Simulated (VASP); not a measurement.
# InSe: phonons from a supercell, part 2 of 4

Wanted: whether InSe is dynamically stable, and its vibrational spectrum. The start is a cell from a database of measured crystal structures.

VASP 6.6.1; LDA; plane waves and PAW (In, Se).

So far. Step 2 (Relax the host): The run ended after 21 ionic steps, 1.817 eV below its first step, once forces and stress met EDIFFG = -0.02.

The database entry behind the starting cell differs from later determinations by our own check (c about 1.7 % long), so it need not match the best structure at ambient conditions.

### 3. Relax the host again, on a new basis

The volume changed by more than 5 %, so the plane waves of the start no longer fit; a second relaxation removes that error.

Input file INCAR:

```
SYSTEM = InSe
PREC = Accurate
ENCUT = 350
EDIFF = 1E-06
NELM = 120
ISMEAR = 0
SIGMA = 0.05
LREAL = .FALSE.
ALGO = Normal
GGA = CA
NBANDS = 26
LORBIT = 11
LWAVE = .FALSE.
LCHARG = .FALSE.
KPAR = 4
IBRION = 2
NSW = 30
ISIF = 3
EDIFFG = -0.02
POTIM = 0.4
```

Input file POSCAR:

```
InSe
1.0
    3.9868900092      0.0000000000      0.0000000000
   -1.9934450046      3.4527480301      0.0000000000
    0.0000000000      0.0000000000     16.4313493454
In Se
4 4
Direct
    0.6666666667      0.3333333333      0.8332313017
    0.3333333333      0.6666666667      0.3332313017
    0.6666666667      0.3333333333      0.6667686983
    0.3333333333      0.6666666667      0.1667686983
    0.6666666667      0.3333333333      0.4112569962
    0.3333333333      0.6666666667      0.9112569962
    0.6666666667      0.3333333333      0.0887430038
    0.3333333333      0.6666666667      0.5887430038
```

Input file KPOINTS:

```
Automatic mesh
0
Gamma
6 6 2
0 0 0
```

PAW data sets: In and Se (LDA family, release 64).

Launch:

```sh
$ mpirun -np 4 vasp_std
```

The program printed:

```text
[... set-up lines as in an earlier step ...]
 entering main loop
       N       E                     dE             d eps       ncg     rms          rms(c)
DAV:   1     0.147843968054E+03    0.14784E+03   -0.10368E+04   728   0.804E+02
DAV:   2    -0.190392797239E+02   -0.16688E+03   -0.16079E+03   936   0.154E+02
DAV:   3    -0.342034805407E+02   -0.15164E+02   -0.15067E+02   944   0.514E+01
DAV:   4    -0.344432502271E+02   -0.23977E+00   -0.23941E+00   866   0.737E+00
DAV:   5    -0.344472696420E+02   -0.40194E-02   -0.40167E-02   970   0.901E-01    0.102E+01
DAV:   6    -0.335415873535E+02    0.90568E+00   -0.12988E+00   844   0.425E+00    0.627E+00
DAV:   7    -0.333637975184E+02    0.17779E+00   -0.69629E-01   802   0.278E+00    0.107E+00
DAV:   8    -0.333472854044E+02    0.16512E-01   -0.54676E-02   856   0.983E-01    0.624E-01
DAV:   9    -0.333456848112E+02    0.16006E-02   -0.10457E-02   872   0.427E-01    0.159E-01
DAV:  10    -0.333455996349E+02    0.85176E-04   -0.42949E-04   926   0.906E-02    0.888E-02
DAV:  11    -0.333455959125E+02    0.37224E-05   -0.15144E-04   862   0.502E-02    0.174E-02
DAV:  12    -0.333455959804E+02   -0.67867E-07   -0.49172E-06   904   0.915E-03
   1 F= -.33345596E+02 E0= -.33345596E+02  d E =-.333456E+02
 curvature:   0.00 expect dE= 0.000E+00 dE for cont linesearch  0.000E+00
 trial: gam= 0.00000 g(F)=  0.112E-04 g(S)=  0.139E-03 ort = 0.000E+00 (trialstep = 0.100E+01)
 search vector abs. value=  0.151E-03
 reached required accuracy - stopping structural energy minimisation
```

The job ended after 23 s (4 MPI ranks of AMD EPYC 7R43, shared host; peak memory 0.71 GiB; 88 s of CPU time).

Parts of OUTCAR (step 3):

```text
  LATTYP: Found a hexagonal cell.
 ALAT       =     3.9868900092
 C/A-ratio  =     4.1213450352

 Found     14 irreducible k-points:

   k-points           NKPTS =     14   k-points in BZ     NKDIM =     14   number of bands    NBANDS=     26

   dimension x,y,z NGX =    24 NGY =   24 NGZ =  100
   dimension x,y,z NGXF=    48 NGYF=   48 NGZF=  200

   ENCUT  =  350.0 eV  25.72 Ry    5.07 a.u.   6.08  6.08 25.06*2*pi/ulx,y,z

   NELECT =      36.0000    total number of electrons

 E-fermi :   3.3407

 k-point     1 :       0.0000    0.0000    0.0000
  band No.  band energies     occupation
    ...
     14       1.9952      2.00000
     15       1.9952      2.00000
     16       2.0802      2.00000
     17       2.0802      2.00000
     18       3.2058      1.99986
     19       3.4757      0.00014
     20       4.9710      0.00000
     21       5.2347      0.00000
     22       5.2526      0.00000
     23       7.3043      0.00000
    ...

 k-point     2 :       0.1667    0.0000    0.0000
  band No.  band energies     occupation
    ...
     14       1.4947      2.00000
     15       1.6961      2.00000
     16       1.8248      2.00000
     17       2.0254      2.00000
     18       2.9583      2.00000
     19       4.8007      0.00000
     20       5.3650      0.00000
     21       5.6814      0.00000
     22       6.0458      0.00000
     23       6.6655      0.00000
    ...

  Total       -0.1056574     -0.1056574     -0.0811243      0.0000000      0.0000000      0.0000000
  in kB       -0.7484072     -0.7484072     -0.5746310      0.0000000      0.0000000      0.0000000
  external PRESSURE =      -0.6904818 kB  Pullay stress =       0.0000000 kB

  energy-cutoff  :      350.00
  volume of cell :      226.19
      direct lattice vectors                 reciprocal lattice vectors
     3.986890009  0.000000000  0.000000000     0.250822069  0.144812189  0.000000000
    -1.993445005  3.452748030  0.000000000     0.000000000  0.289624378  0.000000000
     0.000000000  0.000000000 16.431349345     0.000000000  0.000000000  0.060859274

 POSITION                                       TOTAL-FORCE (eV/Angst)
 -----------------------------------------------------------------------------------
      1.99345      1.15092     13.69111        -0.000000      0.000000     -0.006087
     -0.00000      2.30183      5.47544        -0.000000     -0.000000     -0.006087
      1.99345      1.15092     10.95591         0.000000      0.000000      0.006087
     -0.00000      2.30183      2.74023        -0.000000     -0.000000      0.006087
      1.99345      1.15092      6.75751        -0.000000      0.000000     -0.005952
     -0.00000      2.30183     14.97318         0.000000     -0.000000     -0.005952
      1.99345      1.15092      1.45817        -0.000000      0.000000      0.005952
     -0.00000      2.30183      9.67384         0.000000     -0.000000      0.005952
 -----------------------------------------------------------------------------------
    total drift:                               -0.000000      0.000000     -0.000000

  FREE ENERGIE OF THE ION-ELECTRON SYSTEM (eV)
  ---------------------------------------------------
  free  energy   TOTEN  =       -33.3455959804 eV

  energy  without entropy=      -33.3455954424  energy(sigma->0) =      -33.34559571

 total charge
# of ion       s       p       d       tot
------------------------------------------
    1        1.235   1.336   0.187   2.758
    2        1.235   1.336   0.187   2.758
    3        1.235   1.336   0.187   2.758
    4        1.235   1.336   0.187   2.758
    5        1.481   2.330   0.021   3.833
    6        1.481   2.330   0.021   3.833
    7        1.481   2.330   0.021   3.833
    8        1.481   2.330   0.021   3.833
--------------------------------------------------
tot         10.863  14.666   0.833  26.362

[... 3 parts as in an earlier step ...]

[... 7 further parts left out ...]
```

CONTCAR:

```
InSe
   1.00000000000000
     3.9868900092000001    0.0000000000000000    0.0000000000000000
    -1.9934450046000001    3.4527480301000000    0.0000000000000000
     0.0000000000000000    0.0000000000000000   16.4313493454000010
  In              Se
     4     4
Direct
     0.6666666667000030    0.3333333332999970    0.8332313017000033
     0.3333333332999970    0.6666666667000030    0.3332313017000033
     0.6666666667000030    0.3333333332999970    0.6667686982999967
     0.3333333332999970    0.6666666667000030    0.1667686982999967
     0.6666666667000030    0.3333333332999970    0.4112569962000023
     0.3333333332999970    0.6666666667000030    0.9112569962000023
     0.6666666667000030    0.3333333332999970    0.0887430037999977
     0.3333333332999970    0.6666666667000030    0.5887430037999977
```

Little changed from the start: no atom moved by 0.005 Å and no cell edge by 0.1 %.

This step gave:

```yaml
electronic_cycles: 12
free_energy_toten: -33.35 eV
fermi_energy: 3.341 eV
pressure: -0.06905 GPa
gap_on_the_k_mesh: 0.2699 eV
least_direct_gap_on_the_k_mesh: 0.2699 eV
```

The start already met the threshold, so nothing moved.

### 4. Tight relaxation

Force constants are second derivatives, so residual forces and stress must first be far smaller than in an ordinary relaxation. Mesh or cutoff differ from the step before, as the input shows, which can move the cell too.

Input file INCAR:

```
SYSTEM = InSe
PREC = Accurate
ENCUT = 350
EDIFF = 1E-08
NELM = 120
ISMEAR = 0
SIGMA = 0.05
LREAL = .FALSE.
ALGO = Fast
GGA = CA
NBANDS = 26
LORBIT = 11
LWAVE = .FALSE.
LCHARG = .FALSE.
KPAR = 4
IBRION = 1
NSW = 30
ISIF = 3
EDIFFG = -0.002
POTIM = 0.4
```

POSCAR is that of step 3.

Input file KPOINTS:

```
Automatic mesh
0
Gamma
8 8 2
0 0 0
```

Launch:

```sh
$ mpirun -np 4 vasp_std
```

The program printed:

```text
[... set-up lines as in an earlier step ...]
 entering main loop
       N       E                     dE             d eps       ncg     rms          rms(c)
DAV:   1     0.149788531745E+03    0.14979E+03   -0.10418E+04  1040   0.806E+02
DAV:   2    -0.191559685030E+02   -0.16894E+03   -0.16330E+03  1376   0.153E+02
DAV:   3    -0.342231299627E+02   -0.15067E+02   -0.14966E+02  1354   0.515E+01
DAV:   4    -0.344513182073E+02   -0.22819E+00   -0.22786E+00  1226   0.725E+00
DAV:   5    -0.344549009404E+02   -0.35827E-02   -0.35782E-02  1402   0.864E-01    0.102E+01
RMM:   6    -0.335492059148E+02    0.90570E+00   -0.10983E+00  1040   0.321E+00    0.597E+00
RMM:   7    -0.333971347817E+02    0.15207E+00   -0.89944E-01  1040   0.279E+00    0.126E+00
RMM:   8    -0.333593550176E+02    0.37780E-01   -0.16151E-01  1040   0.151E+00    0.285E-01
RMM:   9    -0.333572853112E+02    0.20697E-02   -0.12760E-02  1040   0.556E-01    0.221E-01
RMM:  10    -0.333576202076E+02   -0.33490E-03   -0.25633E-03  1089   0.207E-01    0.995E-02
RMM:  11    -0.333576223303E+02   -0.21226E-05   -0.63008E-04  1046   0.109E-01    0.393E-02
RMM:  12    -0.333575971853E+02    0.25145E-04   -0.18102E-04  1055   0.532E-02    0.233E-02
RMM:  13    -0.333576031239E+02   -0.59386E-05   -0.58131E-05  1073   0.266E-02    0.159E-02
RMM:  14    -0.333576014133E+02    0.17105E-05   -0.11534E-05  1040   0.140E-02    0.164E-02
RMM:  15    -0.333576015842E+02   -0.17088E-06   -0.29397E-06  1062   0.667E-03    0.141E-02
RMM:  16    -0.333576014237E+02    0.16055E-06   -0.53048E-07  1065   0.288E-03    0.277E-03
RMM:  17    -0.333576014243E+02   -0.65211E-09   -0.16762E-07  1041   0.149E-03    0.142E-03
RMM:  18    -0.333576014281E+02   -0.37667E-08   -0.35552E-08   807   0.718E-04
   1 F= -.33357601E+02 E0= -.33357601E+02  d E =-.333576E+02
 BRION: g(F)=  0.141E-04 g(S)=  0.290E-03
 bond charge predicted
       N       E                     dE             d eps       ncg     rms          rms(c)
DAV:   1    -0.333581344560E+02   -0.53303E-03   -0.80842E-03  1296   0.370E-01    0.112E-01
RMM:   2    -0.333578008611E+02    0.33359E-03   -0.60528E-04  1040   0.955E-02    0.437E-02
RMM:   3    -0.333577499527E+02    0.50908E-04   -0.28848E-04  1040   0.626E-02    0.134E-02
RMM:   4    -0.333577430192E+02    0.69335E-05   -0.24363E-05  1043   0.238E-02    0.869E-03
RMM:   5    -0.333577416988E+02    0.13204E-05   -0.74634E-06  1041   0.113E-02    0.542E-03
RMM:   6    -0.333577418930E+02   -0.19415E-06   -0.31265E-06  1068   0.617E-03    0.266E-03
RMM:   7    -0.333577416679E+02    0.22506E-06   -0.65817E-07  1043   0.327E-03    0.558E-04
RMM:   8    -0.333577416804E+02   -0.12473E-07   -0.18377E-07  1051   0.158E-03    0.821E-04
RMM:   9    -0.333577416822E+02   -0.18449E-08   -0.26372E-08   756   0.657E-04
   2 F= -.33357742E+02 E0= -.33357742E+02  d E =-.140254E-03
[... from here on, the cycles between the ionic steps are left out ...]
   3 F= -.33357776E+02 E0= -.33357776E+02  d E =-.344542E-04
   4 F= -.33357810E+02 E0= -.33357810E+02  d E =-.340072E-04
   5 F= -.33357828E+02 E0= -.33357828E+02  d E =-.181472E-04
   6 F= -.33357831E+02 E0= -.33357831E+02  d E =-.320860E-05
   7 F= -.33357834E+02 E0= -.33357834E+02  d E =-.290610E-05
   8 F= -.33357826E+02 E0= -.33357826E+02  d E =0.883000E-05
   9 F= -.33357829E+02 E0= -.33357829E+02  d E =-.345420E-05
  10 F= -.33357818E+02 E0= -.33357818E+02  d E =0.108326E-04
 BRION: g(F)=  0.262E-05 g(S)=  0.525E-06
 BRIONS problems: POTIM should be increased
 retain N=  1 mean eig=16.06
 eig:  16.064
 bond charge predicted
       N       E                     dE             d eps       ncg     rms          rms(c)
DAV:   1    -0.333578374534E+02   -0.19261E-04   -0.24762E-02  1040   0.650E-01    0.703E-02
RMM:   2    -0.333578573194E+02   -0.19866E-04   -0.12428E-03  1040   0.153E-01    0.240E-02
RMM:   3    -0.333578514491E+02    0.58702E-05   -0.15069E-04  1046   0.612E-02    0.195E-02
RMM:   4    -0.333578439592E+02    0.74899E-05   -0.37893E-05  1040   0.271E-02    0.722E-03
RMM:   5    -0.333578441077E+02   -0.14850E-06   -0.66532E-06  1054   0.117E-02    0.365E-03
RMM:   6    -0.333578441849E+02   -0.77156E-07   -0.15689E-06  1079   0.482E-03    0.125E-03
RMM:   7    -0.333578441744E+02    0.10424E-07   -0.31107E-07  1043   0.242E-03    0.775E-04
RMM:   8    -0.333578441814E+02   -0.69110E-08   -0.66446E-08   911   0.105E-03
  11 F= -.33357844E+02 E0= -.33357844E+02  d E =-.259841E-04
 BRION: g(F)=  0.180E-06 g(S)=  0.192E-06
 BRIONS problems: POTIM should be increased
 retain N=  1 mean eig=16.00
 eig:  16.005
 reached required accuracy - stopping structural energy minimisation
```

Elapsed: 3.1 min, on 4 MPI ranks; peak memory 0.83 GiB.

OUTCAR, selected parts (step 4):

```text
 Found     20 irreducible k-points:

   k-points           NKPTS =     20   k-points in BZ     NKDIM =     20   number of bands    NBANDS=     26

   NELECT =      36.0000    total number of electrons

 E-fermi :   3.3550

 k-point     1 :       0.0000    0.0000    0.0000
  band No.  band energies     occupation
    ...
     14       2.0117      2.00000
     15       2.0117      2.00000
     16       2.0965      2.00000
     17       2.0965      2.00000
     18       3.2071      1.99997
     19       3.5029      0.00003
     20       4.9914      0.00000
     21       5.2626      0.00000
     22       5.2756      0.00000
     23       7.3300      0.00000
    ...

 k-point     2 :       0.1250    0.0000    0.0000
  band No.  band energies     occupation
    ...
     14       1.6399      2.00000
     15       1.8326      2.00000
     16       1.9445      2.00000
     17       1.9812      2.00000
     18       3.0961      2.00000
     19       4.4756      0.00000
     20       5.3194      0.00000
     21       5.8317      0.00000
     22       5.9913      0.00000
     23       6.6595      0.00000
    ...

  Total       -0.0044566     -0.0044566      0.0002931      0.0000000     -0.0000000      0.0000000
  in kB       -0.0316143     -0.0316143      0.0020790      0.0000000     -0.0000000      0.0000000
  external PRESSURE =      -0.0203832 kB  Pullay stress =       0.0000000 kB

  energy-cutoff  :      350.00
  volume of cell :      225.85
      direct lattice vectors                 reciprocal lattice vectors
     3.981814857 -0.000000000 -0.000000000     0.251141762  0.144996764 -0.000000000
    -1.990907429  3.448352820  0.000000000     0.000000000  0.289993528  0.000000000
     0.000000000 -0.000000000 16.448855030     0.000000000 -0.000000000  0.060794505

 POSITION                                       TOTAL-FORCE (eV/Angst)
 -----------------------------------------------------------------------------------
      1.99091      1.14945     13.70311         0.000000     -0.000000     -0.001075
     -0.00000      2.29890      5.47868        -0.000000      0.000000     -0.001075
      1.99091      1.14945     10.97017         0.000000     -0.000000      0.001075
     -0.00000      2.29890      2.74574        -0.000000      0.000000      0.001075
      1.99091      1.14945      6.76319        -0.000000     -0.000000      0.000110
     -0.00000      2.29890     14.98762        -0.000000      0.000000      0.000110
      1.99091      1.14945      1.46124         0.000000     -0.000000     -0.000110
     -0.00000      2.29890      9.68567         0.000000      0.000000     -0.000110
 -----------------------------------------------------------------------------------
    total drift:                               -0.000000      0.000000     -0.000000

  FREE ENERGIE OF THE ION-ELECTRON SYSTEM (eV)
  ---------------------------------------------------
  free  energy   TOTEN  =       -33.3578441814 eV

  energy  without entropy=      -33.3578441113  energy(sigma->0) =      -33.35784415

 total charge
# of ion       s       p       d       tot
------------------------------------------
    1        1.236   1.340   0.188   2.763
    2        1.236   1.340   0.188   2.763
    3        1.236   1.340   0.188   2.763
    4        1.236   1.340   0.188   2.763
    5        1.481   2.330   0.022   3.833
    6        1.481   2.330   0.022   3.833
    7        1.481   2.330   0.022   3.833
    8        1.481   2.330   0.022   3.833
--------------------------------------------------
tot         10.866  14.680   0.837  26.382

[... 7 parts as in an earlier step ...]

[... 6 further parts left out ...]
```

CONTCAR:

```
InSe
   1.00000000000000
     3.9818148571973508   -0.0000000000000000   -0.0000000000000000
    -1.9909074285986754    3.4483528195374902    0.0000000000000000
     0.0000000000000000   -0.0000000000000000   16.4488550304367749
  In              Se
     4     4
Direct
     0.6666666667000030    0.3333333332999970    0.8330739358009118
     0.3333333332999970    0.6666666667000030    0.3330739358009120
     0.6666666667000030    0.3333333332999970    0.6669260641990882
     0.3333333332999970    0.6666666667000030    0.1669260641990876
     0.6666666667000030    0.3333333332999970    0.4111647280795786
     0.3333333332999970    0.6666666667000030    0.9111647280795787
     0.6666666667000030    0.3333333332999970    0.0888352719204209
     0.3333333332999970    0.6666666667000030    0.5888352719204213
```

The steps of the relaxation:

```csv
step,energy less that of the first step (eV),largest force (eV/Å),pressure (GPa),volume (Å³)
1,0.0000,0.0080,-0.09,226.19
2,-0.0001,0.0168,0.02,225.75
3,-0.0002,0.0096,0.00,225.80
4,-0.0002,0.0068,0.01,225.73
5,-0.0002,0.0031,0.01,225.69
6,-0.0002,0.0026,0.00,225.73
7,-0.0002,0.0022,0.00,225.74
8,-0.0002,0.0034,0.00,225.70
9,-0.0002,0.0030,0.00,225.72
10,-0.0002,0.0040,0.00,225.67
11,-0.0002,0.0011,0.00,225.85
```

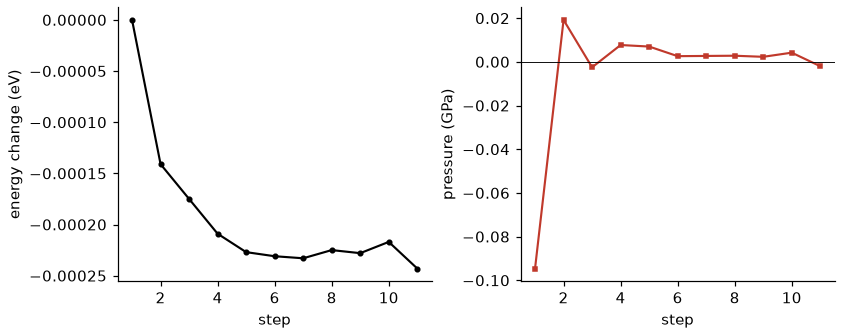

Energy and pressure along the relaxation.

```csv
"conventional cell, symmetrised",before,after,change
a (Å),3.987,3.982,-0.1 %
b (Å),3.987,3.982,-0.1 %
c (Å),16.431,16.449,+0.1 %
volume (Å³/atom),28.27,28.23,-0.1 %
```

Final coordinates:

```cif
data_structure
_symmetry_space_group_name_H-M 'P 1'
_symmetry_Int_Tables_number 1
_cell_length_a 3.9818
_cell_length_b 3.9818
_cell_length_c 16.4489
_cell_angle_alpha 90.000
_cell_angle_beta 90.000
_cell_angle_gamma 120.000
_cell_volume 225.85
loop_
_atom_site_label
_atom_site_type_symbol
_atom_site_fract_x
_atom_site_fract_y
_atom_site_fract_z
_atom_site_occupancy
In1 In 0.66667 0.33333 0.83307 1
In2 In 0.33333 0.66667 0.33307 1
In3 In 0.66667 0.33333 0.66693 1
In4 In 0.33333 0.66667 0.16693 1
Se5 Se 0.66667 0.33333 0.41116 1
Se6 Se 0.33333 0.66667 0.91116 1
Se7 Se 0.66667 0.33333 0.08884 1
Se8 Se 0.33333 0.66667 0.58884 1
```

Numbers from this step:

| Quantity | Value |
| --- | --- |
| electronic cycles | 83 |
| free energy (TOTEN) | -33.36 eV |
| Fermi energy | 3.355 eV |
| pressure | -0.002038 GPa |
| gap on the k-mesh | 0.2958 eV |
| least direct gap on the k-mesh | 0.2958 eV |

The run ended after 11 ionic steps, 0.000 eV below its first step, once forces and stress met EDIFFG = -0.002.

(Continued in part 3 of 4.)

[Lines on the potential files, build, host, timing and source positions are cut from VASP's logs without a mark.]

[Logs are printed without paths, hosts, clocks, repeated set-up lines and the standing remarks that a program may print on its own settings, such as how far it seeks lower states.]

[Hosts, paths, dates, database ids (printed as entryN), source tags and the programs' standing remarks are cut or masked in the printed files.]

[Runs that stopped without an error message from VASP are left out.]
